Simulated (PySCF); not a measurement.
**Energy and gradient calculation of InNH3Cl3**

System: InNH3Cl3 (In(NH3)Cl3).
Method: r2SCAN/3-21G, RKS (PySCF 2.14.0).

The geometry comes from this level: GFN2-xTB. Figures and captions count atoms from 1; the log counts them from 0 in places.

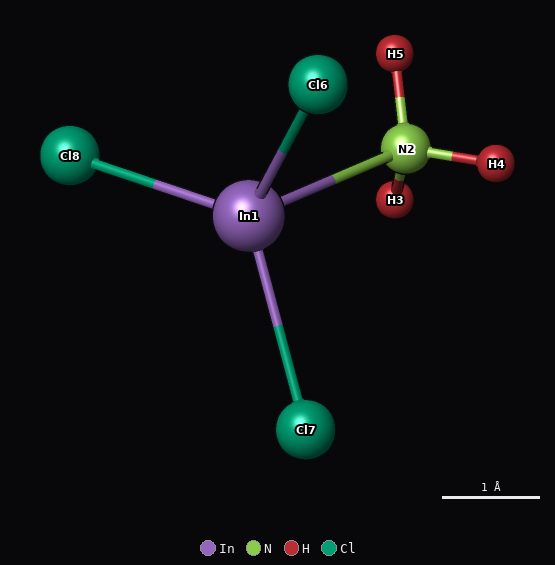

The input geometry (ball-and-stick view, seen at a tilt; atoms are numbered from 1 in the order of the input). Sticks mark near contacts. Bond lengths as drawn: Cl–In 2.30 Å, H–N 1.02 Å and In–N 2.41 Å.

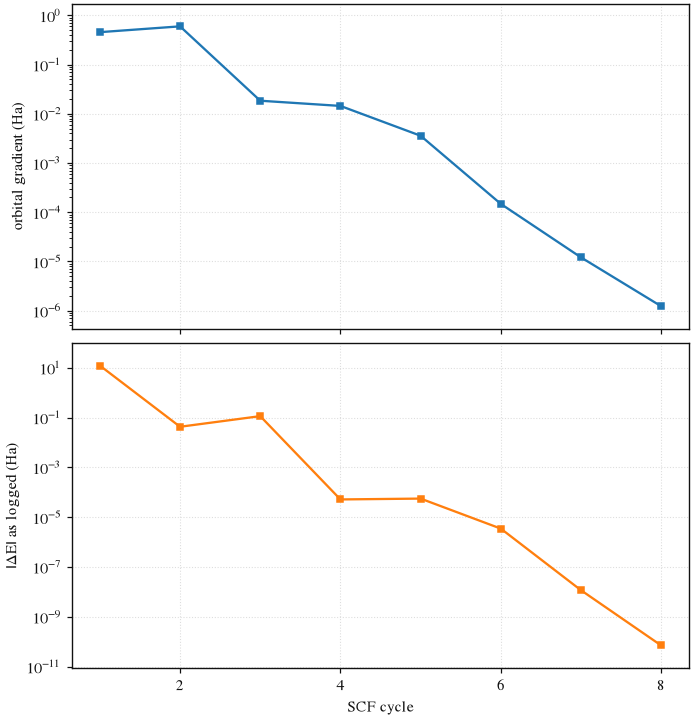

Convergence of the self-consistent field: orbital gradient and size of the energy change against the SCF cycle. The residual falls almost steadily, with no more than small rises.

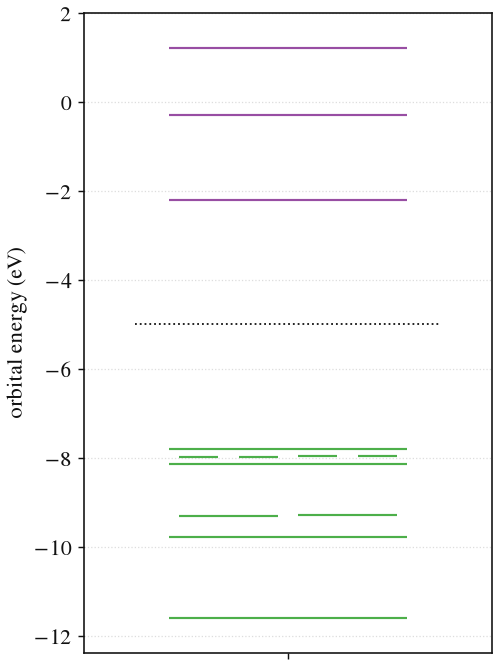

Orbital energies near the frontier; the dotted line parts filled from empty levels, and levels within 0.02 eV of each other stand side by side. Highest filled −7.80 eV, lowest empty −2.20 eV, 5.60 eV apart.

The input and output of the run follow.

Input file (input.py):
```python
# In(NH3)Cl3
from pyscf import gto, dft

mol = gto.M(
    atom='''
In  -0.000960   0.002460  -1.235500
N    0.000860  -0.001680   1.175110
H   -0.952200   0.047690   1.524300
H    0.521550   0.798220   1.524000
H    0.434620  -0.853240   1.520750
Cl   2.285590  -0.017210  -1.504570
Cl  -1.128830   1.992110  -1.499560
Cl  -1.160620  -1.968350  -1.504520
''',
    basis='3-21g',
    verbose=4,
    max_memory=1860,
)

mf = dft.RKS(mol, xc='r2scan')
mf.grids.level = 5
mf.conv_tol = 1e-10
mf.kernel()
if not mf.converged:
    mf = mf.newton().run(mf.mo_coeff, mf.mo_occ)

energy = mf.e_tot
print('E = %.10f Eh' % energy)
grad = mf.nuc_grad_method().kernel()
dip = mf.dip_moment()
pop, q = mf.mulliken_pop()
```

Run as:
```bash
OMP_NUM_THREADS=1 python input.py
```

What the program printed:
```
PySCF version 2.14.0

[INPUT] num. atoms = 8
[INPUT] num. electrons = 110
[INPUT] charge = 0
[INPUT] spin (= nelec alpha-beta = 2S) = 0
[INPUT] symmetry False subgroup None
[INPUT] Mole.unit = angstrom
[INPUT] Symbol           X                Y                Z      unit          X                Y                Z       unit  Magmom
[INPUT]  1 In    -0.000960000000   0.002460000000  -1.235500000000 AA   -0.001814137080   0.004648726266  -2.334756626900 Bohr   0.0
[INPUT]  2 N      0.000860000000  -0.001680000000   1.175110000000 AA    0.001625164467  -0.003174739889   2.220636066238 Bohr   0.0
[INPUT]  3 H     -0.952200000000   0.047690000000   1.524300000000 AA   -1.799397215811   0.090121038881   2.880509531675 Bohr   0.0
[INPUT]  4 H      0.521550000000   0.798220000000   1.524000000000 AA    0.985586660267   1.508417187150   2.879942613837 Bohr   0.0
[INPUT]  5 H      0.434620000000  -0.853240000000   1.520750000000 AA    0.821312768258  -1.612389918524   2.873801003932 Bohr   0.0
[INPUT]  6 Cl     2.285590000000  -0.017210000000  -1.504570000000 AA    4.319139133045  -0.032522186604  -2.843225235237 Bohr   0.0
[INPUT]  7 Cl    -1.128830000000   1.992110000000  -1.499560000000 AA   -2.133179541193   3.764542310007  -2.833757707353 Bohr   0.0
[INPUT]  8 Cl    -1.160620000000  -1.968350000000  -1.504520000000 AA   -2.193253934693  -3.719642417288  -2.843130748931 Bohr   0.0

nuclear repulsion = 878.676640339527
number of shells = 45
number of NR pGTOs = 186
number of NR cGTOs = 85
basis = 3-21g
ecp = {}

******** <class 'pyscf.dft.rks.RKS'> ********
method = RKS
initial guess = minao
damping factor = 0
level_shift factor = 0
DIIS = <class 'pyscf.scf.diis.CDIIS'>
diis_start_cycle = 1
diis_space = 8
diis_damp = 0
SCF conv_tol = 1e-10
SCF conv_tol_grad = None
SCF max_cycles = 50
direct_scf = True
direct_scf_tol = 1e-13
XC library pyscf.dft.libxc version 7.0.0
    S. Lehtola, C. Steigemann, M. J.T. Oliveira, and M. A.L. Marques.,  SoftwareX 7, 1–5 (2018)
XC functionals = r2scan
    J. W. Furness, A. D. Kaplan, J. Ning, J. P. Perdew, and J. Sun.,  J. Phys. Chem. Lett. 11, 8208-8215 (2020)
    J. W. Furness, A. D. Kaplan, J. Ning, J. P. Perdew, and J. Sun.,  J. Phys. Chem. Lett. 11, 9248-9248 (2020)
    J. W. Furness, A. D. Kaplan, J. Ning, J. P. Perdew, and J. Sun.,  J. Phys. Chem. Lett. 11, 8208-8215 (2020)
    J. W. Furness, A. D. Kaplan, J. Ning, J. P. Perdew, and J. Sun.,  J. Phys. Chem. Lett. 11, 9248-9248 (2020)
radial grids:
    Treutler-Ahlrichs [JCP 102, 346 (1995); DOI:10.1063/1.469408] (M4) radial grids

becke partition: Becke, JCP 88, 2547 (1988); DOI:10.1063/1.454033
pruning grids: <function nwchem_prune>
grids dens level: 5
symmetrized grids: False
atomic radii adjust function: <function treutler_atomic_radii_adjust>
small_rho_cutoff = 0
Set gradient conv threshold to 1e-05
Initial guess from minao.
tot grids = 289208
init E= -7135.05482577116
  HOMO = -0.368619185415856  LUMO = -0.121356503005999  gap/eV = 6.72836
cycle= 1 E= -7147.27612585904  delta_E= -12.2  |g|= 0.458  |ddm|= 2.65
  HOMO = -0.236938070013857  LUMO = -0.0724661525441084  gap/eV = 4.47551
cycle= 2 E= -7147.23338064636  delta_E= 0.0427  |g|= 0.601  |ddm|= 1.56
  HOMO = -0.283911796086411  LUMO = -0.0771189608315992  gap/eV = 5.62712
cycle= 3 E= -7147.3476646584  delta_E= -0.114  |g|= 0.0185  |ddm|= 0.899
  HOMO = -0.286628190265994  LUMO = -0.0818810118497337  gap/eV = 5.57145
cycle= 4 E= -7147.34771621097  delta_E= -5.16e-05  |g|= 0.0145  |ddm|= 0.0469
  HOMO = -0.286889934886303  LUMO = -0.0811886811590634  gap/eV = 5.59742
cycle= 5 E= -7147.34777199056  delta_E= -5.58e-05  |g|= 0.00359  |ddm|= 0.0187
  HOMO = -0.28656058052861  LUMO = -0.0807115729390011  gap/eV = 5.60144
cycle= 6 E= -7147.34777547079  delta_E= -3.48e-06  |g|= 0.000148  |ddm|= 0.00493
  HOMO = -0.286571030996983  LUMO = -0.0807397343077025  gap/eV = 5.60095
cycle= 7 E= -7147.34777548252  delta_E= -1.17e-08  |g|= 1.21e-05  |ddm|= 0.000408
  HOMO = -0.286571505158249  LUMO = -0.0807398735828313  gap/eV = 5.60096
cycle= 8 E= -7147.34777548259  delta_E= -7.09e-11  |g|= 1.23e-06  |ddm|= 1.64e-05
  HOMO = -0.286571387055784  LUMO = -0.0807398557526082  gap/eV = 5.60096
Extra cycle  E= -7147.34777548257  delta_E= 2.18e-11  |g|= 1.76e-06  |ddm|= 4.39e-06
converged SCF energy = -7147.34777548257
E = -7147.3477754826 Eh

******** <class 'pyscf.grad.rks.Gradients'> for <class 'pyscf.dft.rks.RKS'> ********
unit = Eh/Bohr
grid_response = False
--------------- RKS gradients ---------------
         x                y                z
0 In    -0.0000186249     0.0000916123    -0.0329083237
1 N    -0.0000259762    -0.0000111349     0.0249445731
2 H     0.0114540435    -0.0006169699    -0.0013694862
3 H    -0.0062486212    -0.0096228255    -0.0013930865
4 H    -0.0051894433     0.0102104435    -0.0013345702
5 Cl    -0.0309677680     0.0002423516     0.0040388876
6 Cl     0.0152633850    -0.0269651682     0.0040148035
7 Cl     0.0156920922     0.0266768459     0.0040993592
----------------------------------------------
Dipole moment(X, Y, Z, Debye):  0.00679, -0.00586,  6.64687
 ** Mulliken pop  **
pop of  0 In 1s           1.99991
pop of  0 In 2s           1.99980
pop of  0 In 3s           1.99618
pop of  0 In 4s           1.99775
pop of  0 In 5s           0.75136
pop of  0 In 6s           0.00662
pop of  0 In 2px          1.99949
pop of  0 In 2py          1.99949
pop of  0 In 2pz          1.99948
pop of  0 In 3px          1.99802
pop of  0 In 3py          1.99802
pop of  0 In 3pz          1.99795
pop of  0 In 4px          1.98124
pop of  0 In 4py          1.98124
pop of  0 In 4pz          1.97943
pop of  0 In 5px          0.40635
pop of  0 In 5py          0.40633
pop of  0 In 5pz          0.26530
pop of  0 In 6px          0.01192
pop of  0 In 6py          0.01195
pop of  0 In 6pz          0.12118
pop of  0 In 3dxy         1.99881
pop of  0 In 3dyz         1.99975
pop of  0 In 3dz^2        1.99886
pop of  0 In 3dxz         1.99975
pop of  0 In 3dx2-y2      1.99881
pop of  0 In 4dxy         1.99575
pop of  0 In 4dyz         1.99863
pop of  0 In 4dz^2        1.99438
pop of  0 In 4dxz         1.99863
pop of  0 In 4dx2-y2      1.99576
pop of  1 N 1s            1.98549
pop of  1 N 2s            0.38017
pop of  1 N 3s            1.34771
pop of  1 N 2px           0.58747
pop of  1 N 2py           0.58746
pop of  1 N 2pz           0.68610
pop of  1 N 3px           0.66764
pop of  1 N 3py           0.66763
pop of  1 N 3pz           0.94498
pop of  2 H 1s            0.43884
pop of  2 H 2s            0.18592
pop of  3 H 1s            0.43885
pop of  3 H 2s            0.18594
pop of  4 H 1s            0.43882
pop of  4 H 2s            0.18594
pop of  5 Cl 1s           1.99845
pop of  5 Cl 2s           1.95343
pop of  5 Cl 3s           1.12792
pop of  5 Cl 4s           0.93146
pop of  5 Cl 2px          1.96172
pop of  5 Cl 2py          1.96675
pop of  5 Cl 2pz          1.96671
pop of  5 Cl 3px          0.92501
pop of  5 Cl 3py          1.06393
pop of  5 Cl 3pz          1.05573
pop of  5 Cl 4px          0.70064
pop of  5 Cl 4py          0.89769
pop of  5 Cl 4pz          0.91152
pop of  6 Cl 1s           1.99845
pop of  6 Cl 2s           1.95343
pop of  6 Cl 3s           1.12793
pop of  6 Cl 4s           0.93143
pop of  6 Cl 2px          1.96553
pop of  6 Cl 2py          1.96295
pop of  6 Cl 2pz          1.96671
pop of  6 Cl 3px          1.03012
pop of  6 Cl 3py          0.95881
pop of  6 Cl 3pz          1.05576
pop of  6 Cl 4px          0.84971
pop of  6 Cl 4py          0.74846
pop of  6 Cl 4pz          0.91156
pop of  7 Cl 1s           1.99845
pop of  7 Cl 2s           1.95342
pop of  7 Cl 3s           1.12791
pop of  7 Cl 4s           0.93147
pop of  7 Cl 2px          1.96546
pop of  7 Cl 2py          1.96302
pop of  7 Cl 2pz          1.96671
pop of  7 Cl 3px          1.02823
pop of  7 Cl 3py          0.96073
pop of  7 Cl 3pz          1.05571
pop of  7 Cl 4px          0.84706
pop of  7 Cl 4py          0.75133
pop of  7 Cl 4pz          0.91155
 ** Mulliken atomic charges  **
charge of    0In =      1.11181
charge of    1N =     -0.85463
charge of    2H =      0.37524
charge of    3H =      0.37521
charge of    4H =      0.37524
charge of    5Cl =     -0.46096
charge of    6Cl =     -0.46085
charge of    7Cl =     -0.46104
```

Key numbers:

```tsv
quantity	value
outcome	converged
total energy	−7147.347775 hartree
basis functions	85
largest force	1.692 eV/Å
HOMO	−7.80 eV
LUMO	−2.20 eV
dipole moment	6.65 D
hardware	1 thread of Intel Xeon @ 2.50GHz (Skylake/Cascade Lake), 189 GiB of memory available, shared host
wall time	82 s
peak memory	0.84 GiB
```

Also noted for this run: no relativistic term for heavy atoms.
